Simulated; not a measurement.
**Cost against accuracy in the optics of BeH2O2 (model structure)**

Settings are changed, step by step, from a base run on BeH2O2 (model structure). The structure is a model built here, which may or may not match a known phase.

Program: an electronic-structure code. Level of theory: DFT, PBE, plane-wave PAW, default files, scalar-relativistic, independent-particle optical response without local fields. Results are calculated unless marked as measured.

## (1) The structure

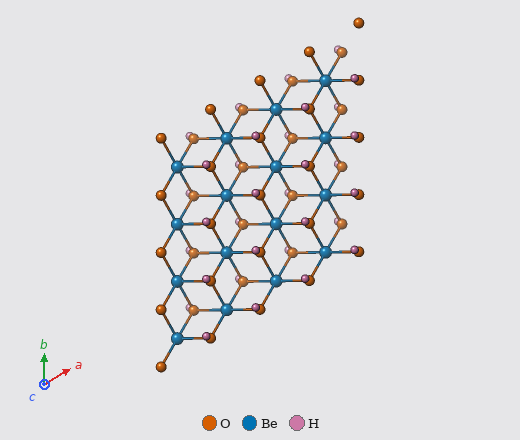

The starting structure, seen from above (oxygen orange, beryllium blue, hydrogen pink). 4×4×1 cells are drawn. Bonds to atoms that aren't drawn are left out. Some periodic images of atoms are drawn too.

The cell holds 5 atoms: 2 O, 1 Be and 2 H. Cell: a = 2.796 Å, b = 2.796 Å, c = 30.782 Å, α = 90.0°, β = 90.0°, γ = 59.8°. All Mg replaced by Be in a single layer of MgH2O2. Vacuum lies along c. The height across the vacuum is the one that the program set for its solve, not the one typed.

## (2) Relaxation

Spectra hang on bond lengths, so the cell is first brought to its minimum.

This step: DFT, PBE, plane-wave PAW, default files, scalar-relativistic, relaxation.

Input file input.yaml:

```yaml
crystal:
  lattice:
    - [2.79624638, 0.0, 0.0]
    - [1.40738726, 2.4162481, 0.0]
    - [0.0, 0.0, 19.97103023]
  atoms:
    - { symbol: O, position: [0.0, 0.0, 0.54618657] }
    - { symbol: O, position: [0.65815421, 0.65815421, 0.45381343] }
    - { symbol: Be, position: [0.32734111, 0.33081311, 0.5] }
    - { symbol: H, position: [0.91421383, 0.07616783, 0.58740036] }
    - { symbol: H, position: [0.58198638, 0.74394038, 0.41259964] }
  periodic: [true, true, false]
kpoints:
  mp_grid: { grid: [11, 11, 1] }
scf:
  occupations: { method: fermi_dirac, width: 0.05 }
hamiltonian:
  xc: pbe
  pseudopotentials: { kind: paw }
output:
  forces: true
  stress: true
relax:
  f_tol: 0.02
  max_steps: 50
  cell: {}
```

The run is started by

```sh
$ dft run input.yaml --threads 4 --pin off --max-ram 8192MiB --backend cpu --events-out ev --progress --plain --runs-dir out
```

Numbers of over 12 decimals in the logs are rounded to 6 here.

Output:

```text
[...]
cell:  # Å, volume = 203.9270 Å³
    - [2.765864, -0.00521597, 0]
    - [1.387588, 2.392620, 0]
    - [0, 0, 30.781901]
  atoms:
    - { symbol: O, position: [-0.036974, 0.028442, 0.354250] }
    - { symbol: O, position: [0.629713, 0.695128, 0.294541] }
    - { symbol: Be, position: [0.296486, 0.361668, 0.324396] }
    - { symbol: H, position: [0.962869, 0.028552, 0.385549] }
    - { symbol: H, position: [0.629602, 0.695286, 0.263243] }
[key lines of the parts left out:]
SCF converged after 5 iterations
Free energy (F): -1261.616118 eV
Fermi energy:    -2.270332 eV
P = ½ c Tr σ = -0.0173 N/m
```

Run time: 16 s. Hardware: 4 threads of Intel Xeon Platinum 8488C (Sapphire Rapids), shared host; peak memory 0.6 GiB; 57 s of CPU time.

With the open boundary the program solves in a cell lengthened to 30.8 Å along the normal; volumes below are of that cell.

The steps of the relaxation:

```csv
step,energy less that of the first step (eV),largest force component (eV/Å),volume (Å³)
1,0.0000,7.9490,207.98
2,-0.7921,1.3066,202.88
3,-0.8227,0.1632,204.83
4,-0.8311,0.3048,204.15
5,-0.8456,0.0165,203.84
6,-0.8456,0.0097,204.00
7,-0.8454,0.0475,204.20
8,-0.8455,0.0004,204.22
9*,-0.8420,0.0010,204.22
10,-0.8424,0.0017,203.93
11*,-0.8421,0.0016,203.93
```

Relaxation steps marked * repeat the geometry before them on a plane-wave basis chosen anew for their cell, so energy and pressure can jump there.

Forces are held to the 2 operations that the run works with; a distortion that breaks them can't arise in this run.

```csv
cell as run,before,after,change
a (Å),2.796,2.766,-1.1 %
b (Å),2.796,2.766,-1.1 %
γ (°),59.78,60.00,+0.4 %
```

The atoms that moved most (Å, along periodic axes as changes of fractional coordinates times the final cell, across vacuum about the mean position):

```csv
atom,dx,dy,dz,length
H5,0.064,-0.117,-0.137,0.191
H4,0.069,-0.114,0.137,0.191
O2,-0.027,0.089,0.003,0.093
O1,-0.063,0.068,-0.003,0.093
Be3,-0.043,0.074,0.000,0.085
```

The relaxation ends with a largest force component of 0.0016 eV/Å.

## (3) Spectrum

The spectrum is a sum over vertical transitions between filled and empty bands at the fixed density, so many empty bands are needed.

This step: DFT, PBE, plane-wave PAW, default files, scalar-relativistic, independent-particle optical response without local fields.

Input file input.yaml:

```yaml
crystal:
  lattice:
    - [2.7658638927, -0.005215965, 0.0]
    - [1.387588221, 2.3926197375, 0.0]
    - [0.0, 0.0, 18.76]
  atoms:
    - { symbol: O, position: [-0.0369737388, 0.028441555, 0.5489856516] }
    - { symbol: O, position: [0.629712657, 0.6951279508, 0.4510143484] }
    - { symbol: Be, position: [0.2964858057, 0.3616684063, 0.5] }
    - { symbol: H, position: [0.9628686688, 0.0285520747, 0.6003413084] }
    - { symbol: H, position: [0.6296021373, 0.6952855432, 0.3996586916] }
kpoints:
  mp_grid: { grid: [11, 11, 1] }
scf:
  occupations: { method: fixed }
hamiltonian:
  xc: pbe
  pseudopotentials: { kind: paw }
output:
  optics:
    e_range: [0, 12]
    de: 0.05
    sigma: 0.1
    nscf_kmesh: { grid: [16, 16, 1] }
    bands: { spectra_wanted_up_to: 12 }
```

Output:

```text
[...]
Crystal: 5 atoms, lattice volume = 124.283 Å³
Basis set: ecut = 420 eV, 2439 PW (Γ)
Bands: 13, of which v1, the nominal top of the filled ones, is band 8 counted from 1 (7 counted from 0)
[...]
k-points: 36 of 121 (time reversal used)
[...]
SCF 1 converged in 9 iterations: F = -1261.616211 eV  dr2 = 1.11e-13
[...]
SCF converged after 9 iterations
Free energy (F): -1261.616211 eV
[...]
Fermi energy:    -1.752514 eV
[...]
(head of the table of spectra)
# eps_inf(xx yy zz) = 1.518238 1.518234 1.616315
# eps_inf_bands = all
# eps_inf_summed_bands(xx yy zz) = 1.457648 1.457644 1.561823
# eps_inf_completed(xx yy zz) = 1.518238 1.518234 1.616315
# k_sum = mesh_cells
# eps2_relative_error = 0.0015
# eps_inf_relative_error = 0.0059
# f_sum_n_eff(xx yy zz) = 7.044082 7.044599 8.501041 of n_electrons = 16.000000
# f_sum_n_eff_momentum_only(xx yy zz) = 7.628433 7.629306 9.191877
# n_bands = 28
# n_bands_set_by = photon_energy
# valid_up_to_ev = 16.382333
# evaluated_top_ev = 42.650000
# all_electron_strengths = true
# band_completion = completed
# lanczos_steps = 9
# wanted_up_to_ev = 12.000000
# change_inside_cells = 0.0006 (estimated)
```

Wall time 10 s (4 threads); peak memory 0.84 GiB; 38 s of CPU time.

Read-outs, printed or worked out from the files:

```
static polarisability along x                         : 0.7737 Å
onset (0.5 % absorbance, or the direct gap if higher) : 2.526 eV
strongest absorbance peak                             : 11.35 eV
peak absorbance                                       : 6.855 %
least direct gap on the mesh                          : 2.526 eV
bands summed                                          : 28
spectra valid up to                                   : 16.38 eV
program's estimate of the k-sum error in Im epsilon   : 0.15 %
electrons in the f-sum                                : 7.044
```

The absorbance of the free sheet, E ∥ x or y by photon energy; read off at these points:

```csv
photon energy (eV),"absorbance of the free sheet, E ∥ x or y (%)"
2.00,0
2.50,0.389
3.00,0.535
3.50,0.446
4.00,0.491
4.50,0.394
5.00,0.407
5.50,0.435
6.00,0.771
6.50,0.703
7.00,0.703
7.50,1.01
8.00,1.17
8.50,1.29
9.00,1.70
9.50,3.64
10.00,4.05
10.50,4.03
11.00,4.49
11.35,6.85
11.50,6.41
12.00,6.74
```

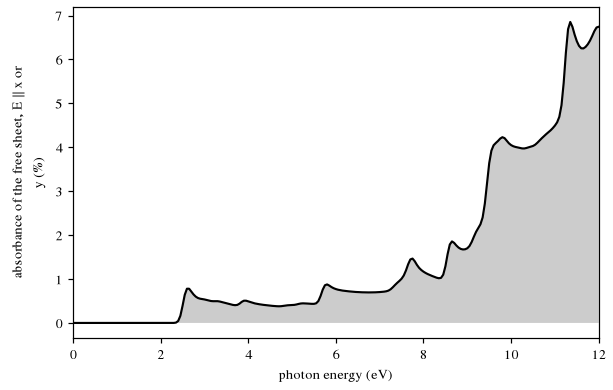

Absorbance of the free sheet, E ∥ x or y, plotted against photon energy.

The absorbance of the free sheet, E ∥ x or y has its highest peak at 11.3 eV. 

## (4) Spin-orbit coupling

Does spin-orbit coupling matter here? It needs spinor wave functions, so it costs several times more.

This step: DFT, PBE, plane-wave PAW, default files, with spin-orbit coupling, independent-particle optical response without local fields.

input.yaml, as its differences from that of step 3:

```diff
@@ -17,3 +17,6 @@
   xc: pbe
-  pseudopotentials: { kind: paw }
+  pseudopotentials: { kind: paw_fr }
+magnetization:
+  noncollinear: true
+  spin_orbit: true
 output:
```

Output:

```text
[...]
Crystal: 5 atoms, lattice volume = 124.283 Å³
Basis set: ecut = 420 eV, 2439 PW (Γ)
Bands: 26, of which v1, the nominal top of the filled ones, is band 16 counted from 1 (15 counted from 0)
[...]
k-points: 36 of 121 (time reversal used)
[...]
SCF 1 converged in 11 iterations: F = -1261.619249 eV  dr2 = 1.17e-12
[...]
SCF converged after 11 iterations
Magnetization: |M| = 0.0000 μB,  M = (+0.0000, +0.0000, +0.0000) μB
[...]
Free energy (F): -1261.619249 eV
[...]
Fermi energy:    -1.752565 eV
[...]
(head of the table of spectra)
# eps_inf(xx yy zz) = 1.518282 1.518278 1.616263
# eps_inf_bands = all
# eps_inf_summed_bands(xx yy zz) = 1.455220 1.455206 1.559466
# eps_inf_completed(xx yy zz) = 1.518282 1.518278 1.616263
# k_sum = mesh_cells
# eps2_relative_error = 0.0016
# eps_inf_relative_error = 0.0060
# f_sum_n_eff(xx yy zz) = 6.941848 6.942067 8.405986 of n_electrons = 16.000000
# f_sum_n_eff_momentum_only(xx yy zz) = 7.545345 7.546371 9.118498
# n_bands = 55
# n_bands_set_by = photon_energy
# valid_up_to_ev = 16.382319
# evaluated_top_ev = 42.650000
# all_electron_strengths = true
# band_completion = completed
# lanczos_steps = 9
# wanted_up_to_ev = 12.000000
# change_inside_cells = 0.0006 (estimated)
```

Run time: 55 s. Hardware: 4 threads; peak memory 1.7 GiB; 3.6 min of CPU time.

Numbers from this step:

- onset (0.5 % absorbance, or the direct gap if higher): 2.522 eV
- strongest absorbance peak: 11.36 eV
- peak absorbance: 6.850 %
- least direct gap on the mesh: 2.514 eV
- bands summed: 55
- program's estimate of the k-sum error in Im epsilon: 0.16 %
- electrons in the f-sum: 6.942

The runs together. Table of absorbance of the free sheet by photon energy; read off at these points:

```csv
photon energy (eV),base run (%),spin-orbit coupling (%)
2.00,0,0
2.50,0.389,0.390
3.00,0.535,0.535
3.50,0.446,0.446
4.00,0.491,0.491
4.50,0.394,0.394
5.00,0.407,0.407
5.50,0.435,0.435
6.00,0.771,0.771
6.50,0.703,0.703
7.00,0.703,0.703
7.50,1.01,1.01
8.00,1.17,1.17
8.50,1.29,1.29
9.00,1.70,1.70
9.50,3.64,3.63
10.00,4.05,4.05
10.50,4.03,4.03
11.00,4.49,4.49
11.35,6.85,6.85
11.50,6.41,6.41
12.00,6.74,6.74
```

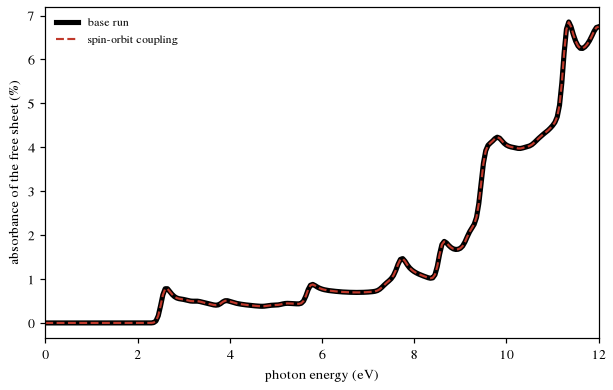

Absorbance of the free sheet, plotted against photon energy.

The static polarisability stays at 0.774 Å, the least direct gap goes from 2.53 to 2.51 eV and the onset hardly moves (2.526 to 2.522 eV), at 5.3 times the base run's time.

## (5) Biaxial strain, x +6.0 %, y +6.0 %

How does the response follow a deformation of the cell?

This step: DFT, PBE, plane-wave PAW, default files, scalar-relativistic, independent-particle optical response without local fields.

Input file input.yaml:

```yaml
crystal:
  lattice:
    - [2.9318157262, -0.0055289229, 0.0]
    - [1.4708435142, 2.5361769217, 0.0]
    - [0.0, 0.0, 18.76]
  atoms:
    - { symbol: O, position: [-0.0369737388, 0.028441555, 0.5489856516] }
    - { symbol: O, position: [0.629712657, 0.6951279508, 0.4510143484] }
    - { symbol: Be, position: [0.2964858057, 0.3616684063, 0.5] }
    - { symbol: H, position: [0.9628686688, 0.0285520747, 0.6003413084] }
    - { symbol: H, position: [0.6296021373, 0.6952855432, 0.3996586916] }
kpoints:
  mp_grid: { grid: [10, 10, 1] }
scf:
  occupations: { method: fixed }
hamiltonian:
  xc: pbe
  pseudopotentials: { kind: paw }
output:
  optics:
    e_range: [0, 12]
    de: 0.05
    sigma: 0.1
    nscf_kmesh: { grid: [14, 14, 1] }
    bands: { spectra_wanted_up_to: 12 }
```

Output:

```text
[...]
Crystal: 5 atoms, lattice volume = 139.644 Å³
Basis set: ecut = 420 eV, 2703 PW (Γ)
Bands: 13, of which v1, the nominal top of the filled ones, is band 8 counted from 1 (7 counted from 0)
[...]
k-points: 31 of 100 (time reversal used)
[...]
SCF 1 converged in 8 iterations: F = -1261.423571 eV  dr2 = 8.33e-12
[...]
SCF converged after 8 iterations
Free energy (F): -1261.423571 eV
[...]
Fermi energy:    -2.467344 eV
[...]
(head of the table of spectra)
# eps_inf(xx yy zz) = 1.514287 1.514278 1.551547
# eps_inf_bands = all
# eps_inf_summed_bands(xx yy zz) = 1.456547 1.456539 1.496932
# eps_inf_completed(xx yy zz) = 1.514287 1.514278 1.551547
# k_sum = mesh_cells
# eps2_relative_error = 0.0012
# eps_inf_relative_error = 0.0060
# f_sum_n_eff(xx yy zz) = 6.787456 6.787550 8.192113 of n_electrons = 16.000000
# f_sum_n_eff_momentum_only(xx yy zz) = 7.466465 7.467294 8.935128
# n_bands = 29
# n_bands_set_by = photon_energy
# valid_up_to_ev = 16.154793
# evaluated_top_ev = 42.850000
# all_electron_strengths = true
# band_completion = completed
# lanczos_steps = 9
# wanted_up_to_ev = 12.000000
# change_inside_cells = 0.0006 (estimated)
```

Run time: 9.5 s. Hardware: 4 threads; peak memory 0.83 GiB.

Read-outs, printed or worked out from the files:

| Quantity | Value |
| --- | --- |
| static polarisability along x | 0.7678 Å |
| onset (0.5 % absorbance, or the direct gap if higher) | 3.063 eV |
| least direct gap on the mesh | 3.063 eV |
| bands summed | 29 |
| spectra valid up to | 16.15 eV |
| program's estimate of the k-sum error in Im epsilon | 0.12 % |
| electrons in the f-sum | 6.787 |

The atoms keep their fractional positions in the strained cell; they aren't relaxed.

The runs together. Table of absorbance of the free sheet by photon energy; read off at these points:

```csv
photon energy (eV),base run (%),"biaxial strain, x +6.0 %, y +6.0 % (%)"
2.0,0,0
3.0,0.535,0.270
4.0,0.491,0.644
5.0,0.407,0.558
6.0,0.771,0.678
7.0,0.703,1.12
8.0,1.17,2.28
9.0,1.70,3.91
10.0,4.05,4.80
11.0,4.49,7.12
11.4,6.74,6.10
12.0,6.74,8.40
```

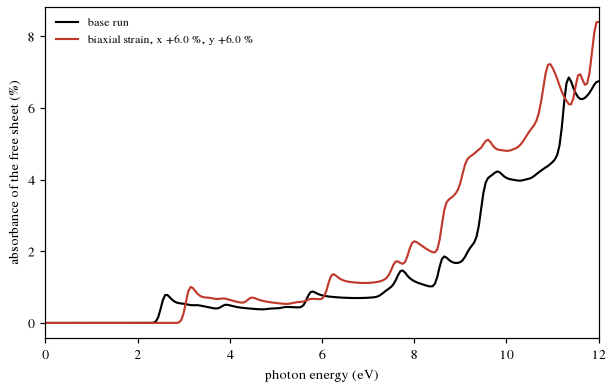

Absorbance of the free sheet, plotted against photon energy.

The static polarisability goes from 0.774 to 0.768 Å, the least direct gap goes from 2.53 to 3.06 eV and the onset goes from 2.53 to 3.06 eV, at about the same cost.

## (6) A changed input

In this try the input is made faulty on purpose, to show what that does.

input.yaml, as its differences from that of step 5:

```diff
@@ -2,4 +2,4 @@
   lattice:
-    - [2.9318157262, -0.0055289229, 0.0]
-    - [1.4708435142, 2.5361769217, 0.0]
+    - [2.7658638927, -0.005215965, 0.0]
+    - [1.387588221, 2.3926197375, 0.0]
     - [0.0, 0.0, 18.76]
@@ -12,5 +12,7 @@
 kpoints:
-  mp_grid: { grid: [10, 10, 1] }
+  mp_grid: { grid: [11, 11, 1] }
 scf:
   occupations: { method: fixed }
+  max_iter: 2
+  convergence: { accept_max_iter: true }
 hamiltonian:
@@ -23,3 +25,3 @@
     sigma: 0.1
-    nscf_kmesh: { grid: [14, 14, 1] }
+    nscf_kmesh: { grid: [16, 16, 1] }
     bands: { spectra_wanted_up_to: 12 }
```

Output:

```text
Warning: scf.convergence.dr2_threshold = 1e-7 eV is looser than 1e-11 eV, the default for `output.optics` on PAW and all-electron files, and scf.convergence.accept_max_iter lets an SCF close with it unmet: empty levels that such a close leaves unsettled move lines of the spectra; remove scf.convergence.accept_max_iter, and set scf.convergence.dr2_threshold to the tightest value that every SCF of the run reaches
settings of this run that can trade accuracy for cost: scf.convergence.accept_max_iter: true. Do not mix this run's numbers with those of runs without the same settings; the input reference describes each key
Engine: dft, x86_64-unknown-linux-gnu
Pseudopotentials: kind: paw
Pseudopotential: O, paw, valence charge 6, recommended cutoff 420 eV (normal), O.paw
Pseudopotential: Be, paw, valence charge 2, recommended cutoff 420 eV (normal), Be.paw
Pseudopotential: H, paw, valence charge 1, recommended cutoff 420 eV (normal), H.paw
Functional definition: PBE
  parameter kappa = 0.804
  parameter beta = 0.066725
  exchange = pbe_x(kappa = kappa, mu = beta*pi^2/3)
  correlation = pbe_c(beta = beta)
Crystal: 5 atoms, lattice volume = 124.283 Å³
Basis set: ecut = 420 eV, 2439 PW (Γ)
Bands: 13, of which v1, the nominal top of the filled ones, is band 8 counted from 1 (7 counted from 0)
Symmetry: 2 space group operations
Space group: C2 (ITA 5), of the structure as read, at distance tolerance 5.0e-5 Å
k-points: 36 of 121 (time reversal used)
Non-local potential: O, projectors of the file, l = 0: 2, l = 1: 2, l = 2: 1
Non-local potential: Be, projectors of the file, l = 0: 2, l = 1: 2, l = 2: 1
Non-local potential: H, projectors of the file, l = 0: 2, l = 1: 1
PAW form: soft (Blöchl's): semilocal exchange-correlation on the pseudo side does not see the compensation charge
PAW one-centre angular grid: O, 110 points (default); XC on 64 Gauss nodes
PAW one-centre angular grid: Be, 110 points (default); XC on 64 Gauss nodes
PAW one-centre angular grid: H, 110 points (default); XC on 64 Gauss nodes
Initial density: superposition of atomic densities (neutral atoms: chi_scale 0, normalization atom), corrected by the library's trained network
Initial wavefunctions: pseudopotential atomic-orbital guess
Functional: x = pbe(κ = 0.804, μ = 0.219515), c = pbe(β = 0.066725)
SCF iter   1: F=—  HF=-1261.618063 eV  |F-HF|=—  |Δ(HF+E_count)|=         —  Δρ=1.47e-3  dr2=5.83e-3  ethr=1.77e-3  ⟨swp⟩=9.0  Hψ=5961  notcnv=0
preconditioner: auto → none  [insulator: Δε(μ)=2.640 eV  Ē_g=14.268 eV  n_scr=10 (ndim 8)  ℏωp=13.3 eV  f_vac=0.692  ε∞_Penn≈1.9]
SCF iter   2: F=-1261.615335 eV  HF=-1261.617020 eV  |F-HF|=1.68e-3  |Δ(HF+E_count)|=   1.04e-3  Δρ=1.38e-3  dr2=1.75e-3  ethr=3.65e-5  ⟨swp⟩=6.1  Hψ=3282  notcnv=0
stopped at the declared iteration budget: scf.max_iter = 2 spent with dr2 = 1.8e-3 eV against the standard gate 1.0e-7 eV (scf.convergence.accept_max_iter; the run is reported unconverged — every observable carries the unconverged density's error)
SCF 1 stopped at its iteration budget after 2 iterations (unconverged): F = -1261.615335 eV  dr2 = 1.75e-3
  greatest PAW one-centre occupation: 0.864 electrons in one spin orbital (limit 2), on the O atom at site 1 (counted from 0), in its partial waves of l = 0
NSCF: frozen V_eff on 73 k-points
NSCF: frozen V_eff on 1 k-points
[...]
output.optics: what the bands over the 28 summed would add to eps1, eps2 and the energy-loss function is held between a lower and an upper bound (9 Lanczos steps). eps1, eps2 and their loss function (loss_summed_bands) are given on every row as the summed bands alone make them. Along an axis, on a row where the two bounds hold the loss function to about 1 % of the greater of itself and 0.5 % of |1/eps|, its cell (loss_completed) is given, with the completed eps1 and eps2 that it is formed of (a cell that is left empty reads nan in the table and null in the record). The two bounds hold it so along every axis on all 241 rows up to 12.000 eV. [rest of the remark cut]
SCF stopped at the declared iteration budget after 2 iterations (unconverged)
Free energy (F): -1261.615335 eV
Harris-Foulkes:  -1261.617020 eV  (|F-HF|=1.68e-3)
Internal energy: -1261.615335 eV  (E = F + TS)
E sigma→0 (E₀):  -1261.615335 eV
Fermi energy:    -1.740955 eV
--- Per-component energies (eV) ---
  E_band       = -141.165880
  E_kinetic    = 401.072086
  E_local      = -7737.433778  (includes V_loc(G=0)·N_el)
  E_nonlocal   = 103.552778
  E_hartree    = 3698.600299
  E_xc         = -185.010204
  E_vxc        = -231.975436  (∫ρ·V_xc dr)
  E_paw        = -377.659647  (= ΣΔE_a)
  E_vpaw       = -75.326669  (= ΣTr[D̂ρ^β])
  E_aug_tail   = 0.002364  (compensation charges beyond the density's cutoff)
  E_ewald      = 2835.260767
  E_smearing   = -0.000000  (= −TS)
  E_closure    = -0.000000  (closes the sum)
  Σ components = -1261.615335   (vs F -1261.615335, Δ=0.00e0)
--- Band table (eV; the first three rows and the last of 36) ---
  k-point 0: bands = [... 4 lower, -2.1947, -2.1944, -1.8516, -1.8515, 0.7127, 1.1108, 1.8538, 2.8428, ... 1 higher]
  k-point 1: bands = [... 4 lower, -2.7324, -2.4321, -2.1052, -1.7681, 0.9559, 1.2939, 2.0739, 3.0468, ... 1 higher]
  k-point 2: bands = [... 4 lower, -3.7593, -2.8663, -2.8584, -1.7411, 1.6004, 1.8354, 2.7237, 3.6542, ... 1 higher]
  k-point 35: bands = [... 4 lower, -5.2524, -5.0007, -3.8970, -2.2513, 5.9299, 6.3213, 7.1251, 7.2703, ... 1 higher]
settings of this run that can trade accuracy for cost: scf.convergence.accept_max_iter: true. Do not mix this run's numbers with those of runs without the same settings; the input reference describes each key
```

Elapsed: 9.6 s, on 4 threads; peak memory 0.84 GiB.

No converged result was reached; the numbers in the log don't describe the system.

The fault put into the input: a ground state stopped after two or three iterations (scf.convergence = {"accept_max_iter": true}).

The cure is to go back to the base run's input.

(Continued in part 2 of 2.)

[Logs are printed without paths, hosts, clocks, repeated set-up lines and the standing remarks that a program may print on its own settings, such as how far it seeks lower states.]

[Hosts, paths, dates, database ids (printed as entryN), source tags and the programs' standing remarks are cut or masked in the printed files.]
